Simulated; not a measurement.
Single-point calculation of WSe$_{2}$ (part 1 of 2)

- system: WSe$_{2}$ (P6₃/mmc, 54 atoms in the cell)
- method: DFT PBE, scalar-relativistic, plane waves, PAW, no spin polarisation

The structure derives from an entry of the Crystallography Open Database. Figures and captions count atoms from 1; the log counts them from 0 in places.

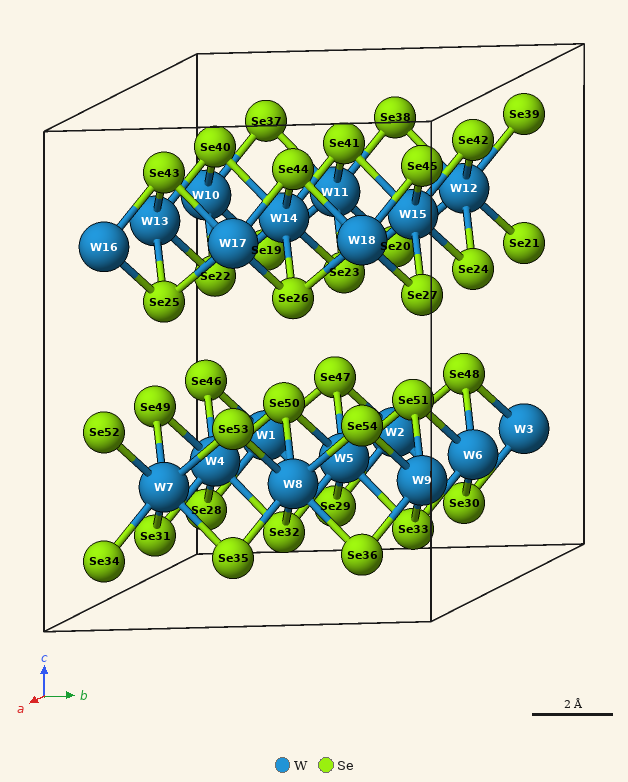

**Figure 1.** The input geometry (ball-and-stick view of the cell of the calculation, seen slightly off an axis; atoms are numbered from 1 in the order of the input). Near neighbours in the crystal (not all of them lie inside the picture): W has 6 Se at 2.53 Å; Se has 3 W at 2.53 Å.

Input file
```yaml
crystal:
  lattice:
    - [9.87, 0.0, 0.0]
    - [-4.935, 8.547671, 0.0]
    - [0.0, 0.0, 12.97]
  atoms:
    - { symbol: W, position: [0.111111, 0.222222, 0.25] }
    - { symbol: W, position: [0.111111, 0.555556, 0.25] }
    - { symbol: W, position: [0.111111, 0.888889, 0.25] }
    - { symbol: W, position: [0.444444, 0.222222, 0.25] }
    - { symbol: W, position: [0.444444, 0.555556, 0.25] }
    - { symbol: W, position: [0.444444, 0.888889, 0.25] }
    - { symbol: W, position: [0.777778, 0.222222, 0.25] }
    - { symbol: W, position: [0.777778, 0.555556, 0.25] }
    - { symbol: W, position: [0.777778, 0.888889, 0.25] }
    - { symbol: W, position: [0.222222, 0.111111, 0.75] }
    - { symbol: W, position: [0.222222, 0.444444, 0.75] }
    - { symbol: W, position: [0.222222, 0.777778, 0.75] }
    - { symbol: W, position: [0.555556, 0.111111, 0.75] }
    - { symbol: W, position: [0.555556, 0.444444, 0.75] }
    - { symbol: W, position: [0.555556, 0.777778, 0.75] }
    - { symbol: W, position: [0.888889, 0.111111, 0.75] }
    - { symbol: W, position: [0.888889, 0.444444, 0.75] }
    - { symbol: W, position: [0.888889, 0.777778, 0.75] }
    - { symbol: Se, position: [0.111111, 0.222222, 0.621] }
    - { symbol: Se, position: [0.111111, 0.555556, 0.621] }
    - { symbol: Se, position: [0.111111, 0.888889, 0.621] }
    - { symbol: Se, position: [0.444444, 0.222222, 0.621] }
    - { symbol: Se, position: [0.444444, 0.555556, 0.621] }
    - { symbol: Se, position: [0.444444, 0.888889, 0.621] }
    - { symbol: Se, position: [0.777778, 0.222222, 0.621] }
    - { symbol: Se, position: [0.777778, 0.555556, 0.621] }
    - { symbol: Se, position: [0.777778, 0.888889, 0.621] }
    - { symbol: Se, position: [0.222222, 0.111111, 0.121] }
    - { symbol: Se, position: [0.222222, 0.444444, 0.121] }
    - { symbol: Se, position: [0.222222, 0.777778, 0.121] }
    - { symbol: Se, position: [0.555556, 0.111111, 0.121] }
    - { symbol: Se, position: [0.555556, 0.444444, 0.121] }
    - { symbol: Se, position: [0.555556, 0.777778, 0.121] }
    - { symbol: Se, position: [0.888889, 0.111111, 0.121] }
    - { symbol: Se, position: [0.888889, 0.444444, 0.121] }
    - { symbol: Se, position: [0.888889, 0.777778, 0.121] }
    - { symbol: Se, position: [0.111111, 0.222222, 0.879] }
    - { symbol: Se, position: [0.111111, 0.555556, 0.879] }
    - { symbol: Se, position: [0.111111, 0.888889, 0.879] }
    - { symbol: Se, position: [0.444444, 0.222222, 0.879] }
    - { symbol: Se, position: [0.444444, 0.555556, 0.879] }
    - { symbol: Se, position: [0.444444, 0.888889, 0.879] }
    - { symbol: Se, position: [0.777778, 0.222222, 0.879] }
    - { symbol: Se, position: [0.777778, 0.555556, 0.879] }
    - { symbol: Se, position: [0.777778, 0.888889, 0.879] }
    - { symbol: Se, position: [0.222222, 0.111111, 0.379] }
    - { symbol: Se, position: [0.222222, 0.444444, 0.379] }
    - { symbol: Se, position: [0.222222, 0.777778, 0.379] }
    - { symbol: Se, position: [0.555556, 0.111111, 0.379] }
    - { symbol: Se, position: [0.555556, 0.444444, 0.379] }
    - { symbol: Se, position: [0.555556, 0.777778, 0.379] }
    - { symbol: Se, position: [0.888889, 0.111111, 0.379] }
    - { symbol: Se, position: [0.888889, 0.444444, 0.379] }
    - { symbol: Se, position: [0.888889, 0.777778, 0.379] }
basis:
  ecutwfc: 420
  fft_grid_basis: typed
kpoints:
  mp_grid: { grid: [3, 3, 1] }
hamiltonian:
  xc: pbe
  pseudopotentials: { kind: paw }
scf:
  occupations: { method: gaussian, width: 0.05 }
output:
  forces: true
  stress: false
  eigenvalues: true
  bader: false
  write_density: true
  volumetric_format: npy
```

Run on 8 threads of Intel Xeon @ 2.50GHz (Skylake/Cascade Lake), 64 GiB of memory available, shared host.

Launch command:
```bash
dft run input.yaml --threads 8 --pin off --max-ram 16384MiB --backend cpu --events-out ev --progress --plain --runs-dir out
```

Log
```
Warning: the atoms were moved onto the symmetric positions of the space group found under crystal.symmetry.tolerance 1.0e-5 (fractional; no operation is sought that the atoms, as they stand in a round, miss by more than twice it, and no atom is moved by as much as it), and the run uses the moved positions. Before a round's move an operation carried an atom to 1.32e-5 Å from where it should land, the largest such distance. Atom 4 (counting from 0) moved farthest, by 7.60e-6 Å; the longest move in fractions of the cell, of whichever atom, is 0.06 of the tolerance, in 1 round. To run the atoms as typed, lower crystal.symmetry.tolerance until the operations that they miss are no longer found, or set crystal.symmetry.detect: false (a key that needs symmetry detection or time reversal refuses this as the deck is read). The positions used, in the order of the run's atom list: position: [0.11111111111111112, 0.22222222222222224, 0.25]; position: [0.11111111111111112, 0.5555555555555556, 0.25]; position: [0.11111111111111112, 0.888888888888889, 0.25]; position: [0.4444444444444445, 0.22222222222222224, 0.25]; position: [0.4444444444444445, 0.5555555555555556, 0.25]; position: [0.4444444444444445, 0.888888888888889, 0.25]; position: [0.7777777777777778, 0.22222222222222224, 0.25]; position: [0.7777777777777778, 0.5555555555555556, 0.25]; position: [0.7777777777777778, 0.888888888888889, 0.25]; position: [0.22222222222222224, 0.11111111111111112, 0.75]; position: [0.22222222222222224, 0.4444444444444445, 0.75]; position: [0.22222222222222224, 0.7777777777777778, 0.75]; position: [0.5555555555555556, 0.11111111111111112, 0.75]; position: [0.5555555555555556, 0.4444444444444445, 0.75]; position: [0.5555555555555556, 0.7777777777777778, 0.75]; position: [0.888888888888889, 0.11111111111111112, 0.75]; position: [0.888888888888889, 0.4444444444444445, 0.75]; position: [0.888888888888889, 0.7777777777777778, 0.75]; position: [0.11111111111111112, 0.22222222222222224, 0.621]; position: [0.11111111111111112, 0.5555555555555556, 0.621]; position: [0.11111111111111112, 0.888888888888889, 0.621]; position: [0.4444444444444445, 0.22222222222222224, 0.621]; position: [0.4444444444444445, 0.5555555555555556, 0.621]; position: [0.4444444444444445, 0.888888888888889, 0.621]; position: [0.7777777777777778, 0.22222222222222224, 0.621]; position: [0.7777777777777778, 0.5555555555555556, 0.621]; position: [0.7777777777777778, 0.888888888888889, 0.621]; position: [0.22222222222222224, 0.11111111111111112, 0.121]; position: [0.22222222222222224, 0.4444444444444445, 0.121]; position: [0.22222222222222224, 0.7777777777777778, 0.121]; position: [0.5555555555555556, 0.11111111111111112, 0.121]; position: [0.5555555555555556, 0.4444444444444445, 0.121]; position: [0.5555555555555556, 0.7777777777777778, 0.121]; position: [0.888888888888889, 0.11111111111111112, 0.121]; position: [0.888888888888889, 0.4444444444444445, 0.121]; position: [0.888888888888889, 0.7777777777777778, 0.121]; position: [0.11111111111111112, 0.22222222222222224, 0.879]; position: [0.11111111111111112, 0.5555555555555556, 0.879]; position: [0.11111111111111112, 0.888888888888889, 0.879]; position: [0.4444444444444445, 0.22222222222222224, 0.879]; position: [0.4444444444444445, 0.5555555555555556, 0.879]; position: [0.4444444444444445, 0.888888888888889, 0.879]; position: [0.7777777777777778, 0.22222222222222224, 0.879]; position: [0.7777777777777778, 0.5555555555555556, 0.879]; position: [0.7777777777777778, 0.888888888888889, 0.879]; position: [0.22222222222222224, 0.11111111111111112, 0.379]; position: [0.22222222222222224, 0.4444444444444445, 0.379]; position: [0.22222222222222224, 0.7777777777777778, 0.379]; position: [0.5555555555555556, 0.11111111111111112, 0.379]; position: [0.5555555555555556, 0.4444444444444445, 0.379]; position: [0.5555555555555556, 0.7777777777777778, 0.379]; position: [0.888888888888889, 0.11111111111111112, 0.379]; position: [0.888888888888889, 0.4444444444444445, 0.379]; position: [0.888888888888889, 0.7777777777777778, 0.379]; The lattice was moved too: crystal.lattice keeps the space group found at crystal.symmetry.tolerance 1.0e-5 only nearly: the operation that it misses by the most changes a squared length by the fraction 5.36e-8. The run uses the lattice that is a stretch of the typed one, with no rotation, onto the one that keeps every operation to a double's rounding (on a very oblique basis the stretch itself rounds by more); the deck's lattice vector that moved farthest moved by 1.53e-7 Å. To run the lattice as typed, set crystal.symmetry.tolerance under 5.36e-8, the least fraction by which an operation that the lattice misses changes a squared length (the same key also sets how far an atom may lie from its image, so lowering it can lose operations that the atoms keep only within it), or set crystal.symmetry.detect: false, as for the atoms. crystal.lattice made exact, in Å and degrees: [[9.870000152794358, 0.0, 0.0], [-4.935000076397179, 8.547670867676205, 0.0], [0.0, 0.0, 12.97]]. Pasted over the deck's crystal.lattice, beside positions in fractional coordinates, it runs the same cell (given as lengths and angles, that cell in the form's own orientation, a rigid turn of the misfit's size from the one run here, for which a checkpoint.post_process_only pass over this run's state can be refused: where this run relaxes nothing, give such a pass this deck's own crystal.lattice, as typed; behind a relaxation, as crystal.lattice, the state's own cell, identity.cell in its checkpoint.json), and a matrix so pasted ends this notice, except on a very skew basis of the lattice, where the rounding of the pasted numbers themselves can read as a misfit: the cell is then moved again, and that move is told again. The lattice as run is in this notice's lattice.as_run_ang field (Run.prep()["deck_notices"] in Python, the deck_notice line of an events file, deck_notices of dft run --dry-run=json, or deck_notices in record.json in the deck's checkpoint.write directory).
Engine: dft, x86_64-unknown-linux-gnu
Pseudopotentials: kind: paw
Pseudopotential: W, paw, valence charge 14, recommended cutoff 420 eV (normal), W.paw
Pseudopotential: Se, paw, valence charge 16, recommended cutoff 420 eV (normal), Se.paw
Functional definition: PBE
  parameter kappa = 0.804
  parameter beta = 0.06672455060314922
  exchange = pbe_x(kappa = kappa, mu = beta*pi^2/3)
  correlation = pbe_c(beta = beta)
Crystal: 54 atoms, lattice volume = 1094.221 Å³
Basis set: ecut = 420 eV, 21415 PW (Γ), exchange–correlation on 144×144×180 points (8 copies of the dense FFT grid, shifted against one another)
Bands: 497, of which v1, the nominal top of the filled ones, is band 414 counted from 1 (413 counted from 0)
Symmetry: 216 space group operations
Space group: P63/mmc (ITA 194), of the structure as read, at distance tolerance 1.0e-4 Å
k-points: 3 of 9
Non-local potential: W, projectors of the file, l = 0: 3, l = 1: 2, l = 2: 2, l = 3: 1
Non-local potential: Se, projectors of the file, l = 0: 2, l = 1: 2, l = 2: 3, l = 3: 1
PAW form: soft (Blöchl's): semilocal exchange-correlation on the pseudo side does not see the compensation charge
PAW one-centre angular grid: W, 590 points (default); XC on 64 Gauss nodes
PAW one-centre angular grid: Se, 590 points (default); XC on 64 Gauss nodes
Initial density: superposition of atomic densities (neutral atoms: chi_scale 0, normalization atom), corrected by the library's trained network
Initial wavefunctions: pseudopotential atomic-orbital guess
Functional: x = pbe(κ = 0.804, μ = 0.2195149727645171), c = pbe(β = 0.06672455060314922)
SCF iter   1: F=—  HF=-383842.368749 eV  |F-HF|=—  |Δ(HF+E_count)|=         —  Δρ=4.36e-3  dr2=5.19e-2  ethr=1.77e-3  ⟨swp⟩=6.0  Hψ=5995  notcnv=0  defer=18
preconditioner: auto → Resta (q_TF=auto, 2.604 Å⁻¹)  ε∞=6.4  [insulator: Δε(μ)=1.067 eV  Ē_g=8.724 eV  σ=0.050 eV  W_gap=1.00  n_scr=316 (ndim 8)  ℏωp=20.2 eV  f_vac=0.044  D(μ)=0.00/eV (n_scr^D=0)  ε∞_Penn≈6.4]
SCF iter   2: F=—  HF=-383842.443400 eV  |F-HF|=—  |Δ(HF+E_count)|=   7.47e-2  Δρ=2.53e-3  dr2=1.68e-2  ethr=6.27e-6  ⟨swp⟩=2.0  Hψ=2954  notcnv=0  defer=49
SCF iter   3: F=—  HF=-383842.482181 eV  |F-HF|=—  |Δ(HF+E_count)|=   3.88e-2  Δρ=4.74e-4  dr2=4.64e-3  ethr=2.03e-6  ⟨swp⟩=2.0  Hψ=1751  notcnv=0  defer=18
automatic band count: iteration 3 solves 480 bands in place of 497: the levels show a gap, and the empty bands left out lie too high to hold charge; the band table lists the bands solved (type scf.n_extra_bands for more)
SCF iter   4: F=—  HF=-383842.482064 eV  |F-HF|=—  |Δ(HF+E_count)|=   1.17e-4  Δρ=8.37e-5  dr2=5.14e-5  ethr=5.61e-7  ⟨swp⟩=2.0  Hψ=1641  notcnv=0  defer=18
SCF iter   5: F=—  HF=-383842.481246 eV  |F-HF|=—  |Δ(HF+E_count)|=   8.18e-4  Δρ=2.58e-5  dr2=9.79e-6  ethr=6.21e-9  ⟨swp⟩=2.0  Hψ=2453  notcnv=0  defer=18
SCF iter   6: F=—  HF=-383842.481253 eV  |F-HF|=—  |Δ(HF+E_count)|=   6.79e-6  Δρ=8.35e-6  dr2=1.62e-6  ethr=1.18e-9  ⟨swp⟩=2.0  Hψ=2453  notcnv=0  defer=18
SCF iter   7: F=—  HF=-383842.481253 eV  |F-HF|=—  |Δ(HF+E_count)|=   2.56e-8  Δρ=4.45e-6  dr2=4.64e-7  ethr=1.96e-10  ⟨swp⟩=2.0  Hψ=2453  notcnv=0  defer=18
SCF iter   8: F=-383842.481253 eV  HF=-383842.481253 eV  |F-HF|=1.54e-8  |Δ(HF+E_count)|=   1.82e-7  Δρ=8.44e-7  dr2=7.42e-9  ethr=1.21e-11  ⟨swp⟩=7.0  Hψ=5570  notcnv=0
SCF 1 converged in 8 iterations: F = -383842.481253 eV  dr2 = 7.42e-9
  greatest PAW one-centre occupation: 1.000 electrons in one spin orbital (limit 2), on the Se atom at site 44 (counted from 0), in its partial waves of l = 2
```

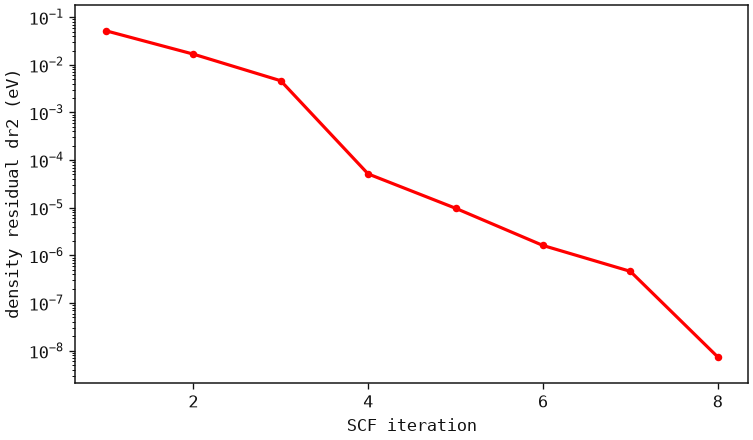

**Figure 2.** Convergence of the self-consistent field: density residual dr2 against the SCF iteration. The residual falls at every step.

```
SCF converged after 8 iterations
Free energy (F): -383842.481253 eV
Harris-Foulkes:  -383842.481253 eV  (|F-HF|=1.54e-8)
Internal energy: -383842.481253 eV  (E = F + TS)
E sigma→0 (E₀):  -383842.481253 eV
Fermi energy:    13.492033 eV
--- Per-component energies (eV) ---
  E_band       = -15143.185047
  E_kinetic    = 12419.283365
  E_local      = -102843.711146  (includes V_loc(G=0)·N_el)
  E_nonlocal   = -21418.193396
  E_hartree    = 49473.877332
  E_xc         = -8580.504613
  E_vxc        = -7866.150006  (∫ρ·V_xc dr)
  E_paw        = -222939.602208  (= ΣΔE_a)
  E_vpaw       = 5617.869060  (= ΣTr[D̂ρ^β])
  E_aug_tail   = -0.022274  (compensation charges beyond the density's cutoff)
  E_ewald      = -89953.608313
  E_smearing   = -0.000000  (= −TS)
  E_closure    = -0.000000  (closes the sum)
  Σ components = -383842.481253   (vs F -383842.481253, Δ=0.00e0)
```

Timing: the run behind this (54 atoms in its input) took 14 s of wall time on 8 threads of Intel Xeon Platinum 8259CL (Skylake/Cascade Lake). The machine was shared, so the time is rough. The program was a development build.
